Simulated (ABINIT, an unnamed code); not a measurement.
# A GW chain in ABINIT: K2Te (Fm-3m), part 3 of 3

Aim: the G0W0 gap of K2Te (Fm-3m) on LDA, step by step.

ABINIT 10.8.3; LDA and many-body steps on it, plane waves. Known limits of the many-body steps: not at the basis limit; exchange with frozen shells missing; no spin-orbit coupling; coarse k mesh.

So far. Step 4 (Empty states on the mesh, 2×2×2 mesh, 91 bands): On this mesh the gap is 1.961 eV. Step 5 (Screening, 2×2×2 mesh, 83 bands, screening to 98 eV): Local fields lower ε∞ by 19 %. On a Γ-centred mesh this coarse the value itself is usually too large, while a short band sum pulls it down.

The database entry behind the starting cell differs from later determinations by our own check (0.1 to 0.3 % short, probably kX units), so it need not match the best structure at ambient conditions.

## Step 6: Self-energy, 2×2×2 mesh, 83 bands, screening to 98 eV

The self-energy is evaluated for the states that the input lists, and the levels follow from it, in one-shot runs by the linearised quasiparticle equation.

This step: G0W0 on LDA, plane waves, norm-conserving pseudopotentials.

run.abi reads:

```
acell 3*1.0 Angstrom
rprim 
  0.000000000000 4.076000000000 4.076000000000
  4.076000000000 0.000000000000 4.076000000000
  4.076000000000 4.076000000000 0.000000000000
ntypat 2
znucl 19 52
natom 3
typat 1 1 2
xred 
  0.250000000000 0.250000000000 0.250000000000
  0.750000000000 0.750000000000 0.750000000000
  0.000000000000 0.000000000000 0.000000000000
pp_dirpath "pseudos"
pseudos "K.upf, Te.upf"
ecut 34
ngkpt 2 2 2
nshiftk 1
shiftk 0 0 0
kptopt 1
chksymbreak 0
istwfk *1
occopt 1
irdwfk 1
optdriver 4
nband 83
gwcalctyp 0
ecutsigx 34
symsigma 1
nkptgw 2
kptgw 
  0.5000000000 0.0000000000 0.0000000000
  0.0000000000 0.0000000000 0.0000000000
bdgw 
  16 19
  15 20
ecuteps 3.6
irdscr 1
ppmodel 1
indata_prefix "in"
outdata_prefix "out"
tmpdata_prefix "tmp"
```

On the command line:

```console
$ OMP_NUM_THREADS=1 mpirun -n 4 abinit run.abi > log
```

Numbers of over 12 decimals in the logs are rounded to 6 here.

What it wrote:

```text
.Version 10.8.3 of ABINIT. v10.8.2 released Aug 2026.

 Symmetries : space group Fm -3 m (#225); Bravais cF (face-center cubic)
[... echo of the input left out ...]
== DATASET  1 ==================================================================
-   mpi_nproc: 4, omp_nthreads: 1 (-1 if OMP is not activated)

--- !DatasetInfo
iteration_state: {dtset: 1, }
dimensions: {natom: 3, nkpt: 3, mband: 83, nsppol: 1, nspinor: 1, nspden: 1, mpw: 8694, }
cutoff_energies: {ecut:  34.0, pawecutdg:  -1.0, }
electrons: {nelect:   3.40000000E+01, charge:   0.00000000E+00, occopt:   1.00000000E+00, tsmear:   1.00000000E-02, }

 SIGMA: Calculation of the GW corrections

 Based on a program developped by R.W. Godby, V. Olevano, G. Onida, and L. Reining.
 Incorporated in ABINIT by V. Olevano, G.-M. Rignanese, and M. Torrent.
.Using double precision arithmetic ; gwpc =  8

[... cell and pseudopotentials left out ...]
--------------------------------------------------------------------------------

 ==== K-mesh for the wavefunctions ====
 Number of points in the irreducible wedge :     3
[... list of points left out ...]
 Together with 48 symmetry operations and time-reversal symmetry
 yields     8 points in the full Brillouin Zone.

 ==== Q-mesh for screening function ====
 Number of points in the irreducible wedge :     3
[... list of points left out ...]
 Together with 48 symmetry operations and time-reversal symmetry
 yields     8 points in the full Brillouin Zone.

 vcoul_init : cutoff-mode = AUXILIARY_FUNCTION
 q-points for optical limit:   1
     1)      0.000010    0.000020    0.000030
 setmesh: FFT mesh size selected  =    60x   60x   60
          total number of points  =       216000

 Number of electrons calculated from density =   34.0000; Expected =   34.0000
 average of density, n =  0.037201
 r_s =    1.8583
 omega_plasma =   18.6050 [eV]

 === KS Band Gaps ===
  >>>> For spin  1
   Minimum direct gap =   2.0198 [eV], located at k-point      :   0.0000  0.0000  0.0000
   Fundamental gap    =   1.9613 [eV], Top of valence bands at :   0.5000  0.0000  0.0000
                                       Bottom of conduction at :   0.0000  0.0000  0.0000
 SIGMA fundamental parameters:
 PLASMON POLE MODEL  1
 number of plane-waves for SigmaX                 8657
 number of plane-waves for SigmaC and W            307
 number of plane-waves for wavefunctions          8657
 number of bands                                    83
 number of independent spin polarizations            1
 number of spinorial components                      1
 number of k-points in IBZ                           3
 number of q-points in IBZ                           3
 number of symmetry operations                      48
 number of k-points in BZ                            8
 number of q-points in BZ                            8
 number of frequencies for dSigma/dE                 9
 frequency step for dSigma/dE [eV]                0.25
 number of omega for Sigma on real axis              0
 max omega for Sigma on real axis  [eV]           0.00
 zcut for avoiding poles [eV]                     0.10

 EPSILON^-1 parameters (SCR file):
 dimension of the eps^-1 matrix on file            307
 dimension of the eps^-1 matrix used               307
 number of plane-waves for wavefunctions          8657
 number of bands                                    83
 number of q-points in IBZ                           3
 number of frequencies                               2
 number of real frequencies                          1
 number of imag frequencies                          1

 matrix elements of self-energy operator (all in [eV])

 Perturbative Calculation

--- !SelfEnergy_ee
iteration_state: {dtset: 1, }
kpoint     : [   0.500,    0.000,    0.000, ]
spin       : 1
KS_gap     :    3.785
QP_gap     :    5.534
Delta_QP_KS:    1.749
data: !SigmaeeData |
     Band     E0 <VxcDFT>   SigX SigC(E0)      Z dSigC/dE  Sig(E)    E-E0       E
       16   0.842 -10.969 -13.653   1.754   0.790  -0.266 -11.703  -0.734   0.107
       17   0.842 -10.969 -13.653   1.754   0.790  -0.266 -11.703  -0.734   0.107
       18   4.627  -7.379  -3.238  -2.902   0.819  -0.221  -6.364   1.014   5.641
       19   5.334  -6.944  -3.330  -2.774   0.817  -0.224  -6.258   0.686   6.020

--- !SelfEnergy_ee
iteration_state: {dtset: 1, }
kpoint     : [   0.000,    0.000,    0.000, ]
spin       : 1
KS_gap     :    2.020
QP_gap     :    3.530
Delta_QP_KS:    1.511
data: !SigmaeeData |
     Band     E0 <VxcDFT>   SigX SigC(E0)      Z dSigC/dE  Sig(E)    E-E0       E
       15   0.783 -10.805 -13.449   1.738   0.790  -0.265 -11.521  -0.717   0.066
       16   0.783 -10.805 -13.449   1.738   0.790  -0.265 -11.521  -0.717   0.066
       17   0.783 -10.805 -13.449   1.738   0.790  -0.265 -11.521  -0.717   0.066
       18   2.803  -6.707  -3.035  -2.710   0.825  -0.212  -5.913   0.794   3.597
       19   5.695  -8.387  -3.512  -2.943   0.816  -0.226  -6.811   1.576   7.272
       20   5.695  -8.387  -3.512  -2.943   0.816  -0.226  -6.811   1.576   7.272

== END DATASET(S) ==============================================================
================================================================================

 -outvars: echo values of variables after computation  --------
           etotal      0.0000000000E+00
            nband          83
             nkpt           3
          spgroup         225
 [... the other variables as echoed above ...]

 Calculation completed.
```

Numbers from this step:

* G0W0 gap on the points computed: 3.490 eV
* starting gap on the mesh: 1.961 eV
* k of the valence top: 0.5, 0, 0
* k of the conduction bottom: 0, 0, 0
* Z at the valence top: 0.79
* Z at the conduction bottom: 0.825
* least direct G0W0 gap on the computed points: 3.531 eV

The gap on the mesh goes from 1.96 eV to 3.49 eV, a correction of +1.53 eV.

Limits: finite bands, cutoff and mesh; exchange with frozen shells missing; no spin-orbit coupling; coarse k mesh. v1 is the top filled band, c1 the lowest empty one. Levels before and after the correction, in eV, zero at the valence-band top of each column:

```
           conduction bottom  valence top
Kohn-Sham               1.96         0.00
     G0W0               3.49         0.00
```

```
                     level  energy (eV)
Kohn-Sham  (0.5 0 0) v2-v1        0.000
Kohn-Sham     (0.5 0 0) c1        3.785
Kohn-Sham     (0.5 0 0) c2        4.492
Kohn-Sham          Γ v3-v1       -0.059
Kohn-Sham             Γ c1        1.961
Kohn-Sham          Γ c2-c3        4.854
     G0W0  (0.5 0 0) v2-v1        0.000
     G0W0     (0.5 0 0) c1        5.534
     G0W0     (0.5 0 0) c2        5.913
     G0W0          Γ v3-v1       -0.041
     G0W0             Γ c1        3.490
     G0W0          Γ c2-c3        7.165
```

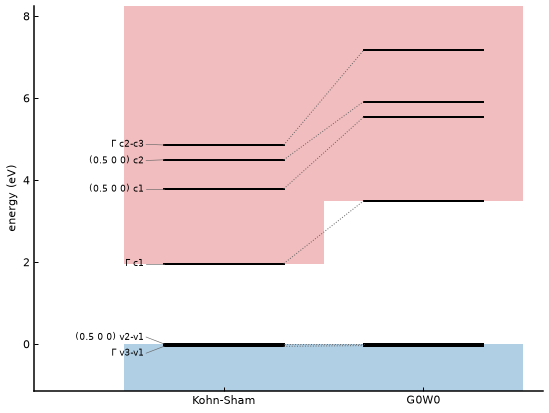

Levels before and after the correction. Shaded: valence and conduction bands.

## Step 8: What came out

```yaml
lda_gap: 1.96 eV, indirect
g0w0_gap_on_the_mesh: 3.49 eV
gw_settings: 2×2×2 mesh, 83 bands, screening to 98 eV, Godby-Needs plasmon pole
known_limits: not at the basis limit; exchange with frozen shells missing; no spin-orbit coupling; coarse k mesh
```

G0W0 moves the gap on the mesh from 1.96 eV to 3.49 eV (+1.53 eV), with Z of 0.79 and 0.82 at the edges. Local fields lower the RPA ε∞ on this mesh from 6.38 to 5.16; a Γ-centred mesh this coarse tends to raise both, most where the direct gap is narrow, while a short band sum lowers them. Only 2 of the mesh's irreducible points were corrected, so a valley elsewhere could overtake. The dearest step here is «bands along the symmetry lines». Bands and cutoff are finite, so the gap is not at the basis limit. The miss can reach some tenths of an eV and take either sign; the mesh is an error of its own. In the G0W0 run levels were corrected at 2 k points alone, so a gap called «on the mesh» is the least over those, and an edge elsewhere would be missed. The 2×2×2 mesh is coarse for this cell, which bears on the long-range parts of exchange and screening. The norm-conserving file of at least one element keeps a d shell over frozen s and p shells of the same row. Exchange with those shells is missing from the self-energy, an error of 0.3 to 0.9 eV in cases checked, whose sign depends on which edge lies on those atoms. The many-body steps are scalar-relativistic: spin-orbit coupling is not in them.

[Paths, hosts, dates, memory and timing lines, banners, echoed tables and standing remarks are left out of the program output.]

[Logs are printed without paths, hosts, clocks, repeated set-up lines and the standing remarks that a program may print on its own settings, such as how far it seeks lower states.]

[Runs of the session that timed out or met a known fault of the program may be left out.]

[Hosts, paths, dates, database ids (printed as entryN), source tags and the programs' standing remarks are cut or masked in the printed files.]

[G0W0 gaps are taken among the corrected bands and points alone; a level outside them can change the order at an edge.]

[Where the unnamed code stands beside ABINIT at settings called matched, ABINIT's density can come from a denser mesh and the files from another edition; pairs whose starting gaps differed by over 0.03 eV were left out, so agreement reads better than it is.]
